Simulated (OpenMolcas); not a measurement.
# AlGeH4Cl (SMILES [Cl][AlH][GeH3]), step by step, part 3 of 3

OpenMolcas 26.06.

## Step 6: The energy along one coordinate at MC-PDFT[tPBE](2,2)/ANO-R1 (sfX2C, RICD fitting) (run 5)

step5.input reads:

```
>>> COPY $CurrDir/step2.RasOrb $Project.RasOrb
>>> ForEach K in (1, 2, 3, 4, 5, 6, 7, 8, 9)
&GATEWAY
Coord
$CurrDir/point$K.xyz
Basis
ANO-R1
Group
NoSym
RICD
&SEWARD
&RASSCF
FileOrb
$Project.RasOrb
Spin
1
Nactel
2 0 0
Inactive
32
Ras2
2
OrbListing
Nothing
OrbAppear
Compact
&MCPDFT
KSDFT
T:PBE
>>> EndDo
```

Launch:

```
$ export MOLCAS_MEM=1860
$ pymolcas step5.input > step5.log
```

Log:

```text
--- Start Module: gateway ---

                                              &GATEWAY

                       available to each process: 1.9 GB of memory, 1 thread

++    Symmetry information:
      ---------------------

                    Character Table for C1

                             E
                    a        1  x, y, xy, Rz, z, xz, Ry, yz, Rx, I
--

++    Basis set information:
      ----------------------

      Basis set label: CL.ANO-R...4S3P1D.

      Electronic valence basis set:
      ------------------
      Associated Effective Charge  17.000000 au
      Associated Actual Charge     17.000000 au
      Nuclear Model: Finite nucleus - Gaussian distribution
        Gaussian exponent, Xi/bohr**(-2):  3.84638E+08

      Shell  nPrim  nBasis  Cartesian Spherical Contaminant
         s      17       4        X
         p      11       3        X
         d       7       1                 X

      Basis set label: AL.ANO-R...4S3P1D.

      Electronic valence basis set:
      ------------------
      Associated Effective Charge  13.000000 au
      Associated Actual Charge     13.000000 au
      Nuclear Model: Finite nucleus - Gaussian distribution
        Gaussian exponent, Xi/bohr**(-2):  4.43360E+08

      Shell  nPrim  nBasis  Cartesian Spherical Contaminant
         s      16       4        X
         p      11       3        X
         d       7       1                 X

      Basis set label: GE.ANO-R...5S4P3D1F.

      Electronic valence basis set:
      ------------------
      Associated Effective Charge  32.000000 au
      Associated Actual Charge     32.000000 au
      Nuclear Model: Finite nucleus - Gaussian distribution
        Gaussian exponent, Xi/bohr**(-2):  2.52356E+08

      Shell  nPrim  nBasis  Cartesian Spherical Contaminant
         s      20       5        X
         p      15       4        X
         d       9       3                 X
         f       6       1                 X

      Basis set label: H.ANO-R...2S1P.

      Electronic valence basis set:
      ------------------
      Associated Effective Charge   1.000000 au
      Associated Actual Charge      1.000000 au
      Nuclear Model: Finite nucleus - Gaussian distribution
        Gaussian exponent, Xi/bohr**(-2):  2.12482E+09

      Shell  nPrim  nBasis  Cartesian Spherical Contaminant
         s       7       2        X
         p       4       1        X
--

++    Molecular structure info:
      -------------------------

                    ************************************************
                    **** Cartesian Coordinates / bohr, angstrom ****
                    ************************************************

     Center  Label                x              y              z                     x              y              z
        1      CL1             -4.548119      -2.456687      -0.284689             -2.406761      -1.300023      -0.150651
        2      AL2             -0.629016      -2.055121       0.228183             -0.332861      -1.087523       0.120749
        3      GE3              0.946942       1.813759      -0.176311              0.501100       0.959800      -0.093300
        4      H4               0.892024      -4.544457       0.862186              0.472039      -2.404823       0.456249
        5      H5               0.426511       2.877108      -2.834400              0.225700       1.522500      -1.499900
        6      H6              -0.272121       3.640368       1.732501             -0.144000       1.926400       0.916800
        7      H7               3.824239       1.884624       0.251523              2.023700       0.997300       0.133100

                    ***************************************
                    *    InterNuclear Distances / bohr    *
                    ***************************************

               1 CL1           2 AL2           3 GE3           4 H4            5 H5            6 H6
    1 CL1      0.000000
    2 AL2      3.972866        0.000000
    3 GE3      6.960183        4.197081        0.000000
    4 H4       5.938793        2.985351        6.442702        0.000000
    5 H5       7.726406        5.900884        2.909810        8.304281        0.000000
    6 H6       7.715394        5.901605        2.909670        8.312884        4.682653        0.000000
    7 H7       9.446210        5.945890        2.909794        7.092522        4.696009        4.696392

               7 H7
    7 H7       0.000000

                    *******************************************
                    *    InterNuclear Distances / angstrom    *
                    *******************************************

               1 CL1           2 AL2           3 GE3           4 H4            5 H5            6 H6
    1 CL1      0.000000
    2 AL2      2.102350        0.000000
    3 GE3      3.683170        2.221000        0.000000
    4 H4       3.142674        1.579780        3.409331        0.000000
    5 H5       4.088638        3.122613        1.539805        4.394436        0.000000
    6 H6       4.082811        3.122995        1.539731        4.398989        2.477953        0.000000
    7 H7       4.998719        3.146430        1.539797        3.753201        2.485021        2.485223

               7 H7
    7 H7       0.000000

[... 149 lines left out ...]
      Convergence after 11 iterations
[... 12 lines left out ...]
      conf/sym  11     Coeff  Weight
[... 14 lines left out ...]
      RASSCF energy for state  1                  -2802.78773726
[... 42 lines left out ...]
      Dipole Moment (debye):
[... 126 lines left out ...]
      Wave function energy weight                0.00
[... 265 lines left out ...]
      Nuclear repulsion energy =  276.66408869
[... 90 lines left out ...]
      printout of CI-coefficients larger than  0.05 for root  1
[... 9 lines left out ...]
      *                                                    Final results                                                     *
[... 19 lines left out ...]
::    RASSCF root number  1 Total energy:  -2802.80692313
[... 100 lines left out ...]
      Spin density orbitals for root   1 are written to the SPDORB.1 file
[... 117 lines left out ...]
      Total MCPDFT energy for state   1                                 -2805.14939845
[... 283 lines left out ...]
      Convergence after 10 iterations
[... 12 lines left out ...]
      conf/sym  11     Coeff  Weight
[... 14 lines left out ...]
      RASSCF energy for state  1                  -2802.80438652
[... 42 lines left out ...]
      Dipole Moment (debye):
[... 126 lines left out ...]
      Wave function energy weight                0.00
[... 265 lines left out ...]
      Nuclear repulsion energy =  247.44901441
[... 90 lines left out ...]
      printout of CI-coefficients larger than  0.05 for root  1
[... 9 lines left out ...]
      *                                                    Final results                                                     *
[... 19 lines left out ...]
::    RASSCF root number  1 Total energy:  -2802.78489017
[... 100 lines left out ...]
      Spin density orbitals for root   1 are written to the SPDORB.1 file
[... 117 lines left out ...]
      Total MCPDFT energy for state   1                                 -2805.11957453
[... 283 lines left out ...]
      Convergence after 10 iterations
[... 12 lines left out ...]
      conf/sym  11     Coeff  Weight
[... 14 lines left out ...]
      RASSCF energy for state  1                  -2802.75560375
[... 42 lines left out ...]
      Dipole Moment (debye):
[... 126 lines left out ...]
      Wave function energy weight                0.00
[... 265 lines left out ...]
      Nuclear repulsion energy =  213.53940918
[... 90 lines left out ...]
      printout of CI-coefficients larger than  0.05 for root  1
[... 9 lines left out ...]
      *                                                    Final results                                                     *
[... 19 lines left out ...]
::    RASSCF root number  1 Total energy:  -2802.73203944
[... 100 lines left out ...]
      Spin density orbitals for root   1 are written to the SPDORB.1 file
[... 117 lines left out ...]
      Total MCPDFT energy for state   1                                 -2805.05649227
[... 283 lines left out ...]
      Convergence after 10 iterations
[... 12 lines left out ...]
      conf/sym  11     Coeff  Weight
[... 14 lines left out ...]
      RASSCF energy for state  1                  -2802.72163133
[... 42 lines left out ...]
      Dipole Moment (debye):
[... 126 lines left out ...]
      Wave function energy weight                0.00
[... 265 lines left out ...]
      Nuclear repulsion energy =  183.27649831
[... 90 lines left out ...]
      printout of CI-coefficients larger than  0.05 for root  1
[... 9 lines left out ...]
      *                                                    Final results                                                     *
[... 19 lines left out ...]
::    RASSCF root number  1 Total energy:  -2802.71871282
[... 100 lines left out ...]
      Spin density orbitals for root   1 are written to the SPDORB.1 file
[... 117 lines left out ...]
      Total MCPDFT energy for state   1                                 -2805.03927560
[... 283 lines left out ...]
      Convergence after  9 iterations
[... 12 lines left out ...]
      conf/sym  11     Coeff  Weight
[... 14 lines left out ...]
      RASSCF energy for state  1                  -2802.71806698
[... 42 lines left out ...]
      Dipole Moment (debye):
[... 43 lines left out ...]
      NBO located      1.000 non-bonded electrons on atom CL1
      NBO located      0.995 non-bonded electrons on atom AL2
      NBO located      0.998 non-bonded electrons on atom AL2
      NBO located      1.000 non-bonded electrons on atom AL2
      NBO located      1.000 non-bonded electrons on atom AL2
      NBO located      1.000 non-bonded electrons on atom AL2
      NBO located      0.996 non-bonded electrons on atom GE3
      NBO located      1.004 non-bonded electrons on atom GE3
      NBO located      1.004 non-bonded electrons on atom GE3
      NBO located      1.001 non-bonded electrons on atom GE3
      NBO located      0.999 non-bonded electrons on atom GE3
      NBO located      0.999 non-bonded electrons on atom GE3
      NBO located      1.000 non-bonded electrons on atom GE3
      NBO located      1.000 non-bonded electrons on atom GE3
      NBO located      1.000 non-bonded electrons on atom GE3
      NBO located      1.000 non-bonded electrons on atom GE3
      NBO located      1.000 non-bonded electrons on atom GE3
      NBO located      1.000 non-bonded electrons on atom GE3
      NBO located      1.000 non-bonded electrons on atom GE3
      NBO located      1.000 non-bonded electrons on atom GE3
      The remaining    8.629 electrons are to be considered as diffuse
--

--

      Average orbitals are written to the RASORB file
      Natural orbitals for root   1 are written to the RASORB.1 file
      Spin density orbitals for root   1 are written to the SPDORB.1 file

--- Stop Module: rasscf /rc=_RC_ALL_IS_WELL_ ---
--- Module rasscf spent 4 seconds ---

--- Start Module: mcpdft ---

                                              &MCPDFT

                       available to each process: 1.9 GB of memory, 1 thread

 ###############################################################################
 ###    WARNING: Deprecation warning: KSDF should be replaced                ###
 ###    with FUNC keyword                                                    ###
 ###############################################################################

++    Wave function specifications:
      -----------------------------

      Number of closed shell electrons          64
      Number of electrons in active shells       2
      Max number of holes in RAS1 space          0
      Max nr of electrons in RAS3 space          0
      Number of inactive orbitals               32
      Number of active orbitals                  2
      Number of secondary orbitals              61
      Spin quantum number                      0.0
      State symmetry                             1
      Number of CSFs                             3
      Number of RASSCF root(s) available         1
--

++    Orbital specifications:
      -----------------------

      Symmetry species                           1
                                                 a
      Frozen orbitals                            0
      Inactive orbitals                         32
      Active orbitals                            2
      RAS1 orbitals                              0
      RAS2 orbitals                              2
      RAS3 orbitals                              0
      Secondary orbitals                        61
      Deleted orbitals                           0
      Number of basis functions                 95
--

++    MCPDFT specifications:
      ----------------------

      Cholesky decomposition                     On
      Type of calculation                        MC-PDFT
      On-Top Functional                          T:PBE
      Exchange scaling factor                    1.00
      Correlation scaling factor                 1.00
      Wave function energy weight                0.00
--

      Numerical integration parameters
      --------------------------------
      Radial quadrature type:                         MHL
      Size of radial grid:                            75
      Lebedev angular grid:                           29
      Angular grid pruned with the crowding factor:  3.00E+00
                                 and fading factor:  6.00E+00
      Screening threshold for integral computation:   1.00E-11
      Radial quadrature accuracy:                     1.00E-25
      Maximum batch size:                             128
      AO values are stored on disk

++    DFT functional specifications:
      ------------------------------
      Using Libxc version: 6.2.2
      Please cite the following reference:
      S. Lehtola, C. Steigemann, M. J.T. Oliveira, and M. A.L. Marques.,  SoftwareX 7, 1–5 (2018) doi:10.1016/j.softx.2017.11.002

      * Perdew, Burke & Ernzerhof
        - J. P. Perdew, K. Burke, and M. Ernzerhof.,  Phys. Rev. Lett. 77, 3865 (1996) doi:10.1103/PhysRevLett.77.3865
        - J. P. Perdew, K. Burke, and M. Ernzerhof.,  Phys. Rev. Lett. 78, 1396 (1997) doi:10.1103/PhysRevLett.78.1396
      * Perdew, Burke & Ernzerhof
        - J. P. Perdew, K. Burke, and M. Ernzerhof.,  Phys. Rev. Lett. 77, 3865 (1996) doi:10.1103/PhysRevLett.77.3865
        - J. P. Perdew, K. Burke, and M. Ernzerhof.,  Phys. Rev. Lett. 78, 1396 (1997) doi:10.1103/PhysRevLett.78.1396
--
   File JOBOLD not found -- use JOBIPH.
      The MO-coefficients are taken from the file:
      JOBIPH
 Reference MC-SCF energies taken from JOBIPH

++    MC-PDFT RESULTS, STATE 0001
      ---------------------------

      MCSCF reference energy                                            -2802.71806698

      Integrated total density:                                                 66.000
      Integrated alpha density before functional transformation:                33.000
      Integrated  beta density before functional transformation:                33.000
      Integrated alpha density  after functional transformation:                33.997
      Integrated  beta density  after functional transformation:                32.003
      Integrated alpha tau     before functional transformation:                 0.000
      Integrated  beta tau     before functional transformation:                 0.000
      Integrated alpha tau      after functional transformation:                 0.000
      Integrated  beta tau      after functional transformation:                 0.000
      NOTE:
      Densities after transformation are intermediate quantities
      and should not be interpreted as real spin densities

      Exchange energy scaling factor                                          1.000000
      Correlation energy scaling factor                                       1.000000

      Integrated alpha exchange energy                                      -63.098508
      Integrated beta  exchange energy                                      -62.423695
      Integrated  correlation   energy                                       -2.747613

      Nuclear Repulsion energy                                            167.51270032
      CASSCF contribution energy                                        -2676.76917552
      On-top energy                                                      -128.26981613

      Total MCPDFT energy for state   1                                 -2805.03899165
--

::    MCPDFT root number  1 Total energy:  -2805.03899165

--- Stop Module: mcpdft /rc=_RC_ALL_IS_WELL_ ---
--- Module mcpdft spent 1 second ---

>>> END FOREACH

.##################.
.# Happy landing! #.
.##################.

    Timing: Wall=170.34 User=158.61 System=10.62
```

It took 2.9 min on 1 thread of Intel Xeon Platinum 8259CL at 2.50GHz (Skylake/Cascade Lake), shared host; peak memory 0.16 GiB.

The scan, from its lowest point:

| Ge3–Al2 (Å) | energy (kJ/mol) |
| --- | --- |
| 2.221 | 33.1 |
| 2.467 | 0.0 |
| 2.714 | 17.2 |
| 3.084 | 78.3 |
| 3.578 | 166.9 |
| 4.195 | 243.9 |
| 4.935 | 280.4 |
| 5.922 | 289.1 |
| 7.402 | 289.9 |

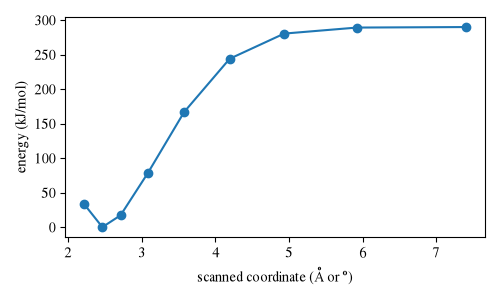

Energy along the scan.

## Step 7: Summary of results

What follows sums up all 3 parts.

| quantity | value |
| --- | --- |
| run 1, HF/ANO-R0: total energy | -2802.37043 Eh |
| run 1, HF/ANO-R0: dipole moment | 0.97 D |
| run 1, HF/ANO-R0: HOMO energy | -11.42 eV |
| run 1, HF/ANO-R0: LUMO energy | -0.80 eV |
| run 1, HF/ANO-R0: HOMO–LUMO gap | 10.61 eV |
| run 2, CASSCF(2,2)/ANO-R1: total energy | -2802.80693 Eh |
| run 2, CASSCF(2,2)/ANO-R1: dipole moment (CASSCF density) | 1.70 D |
| run 3, CASPT2(2,2)/ANO-R1: lowest energy of the scan | -2803.47977 Eh |
| run 4, SC-NEVPT2(2,2)/ANO-R1: lowest energy of the scan | -2803.47717 Eh |
| run 5, MC-PDFT[tPBE](2,2)/ANO-R1: lowest energy of the scan | -2805.14940 Eh |
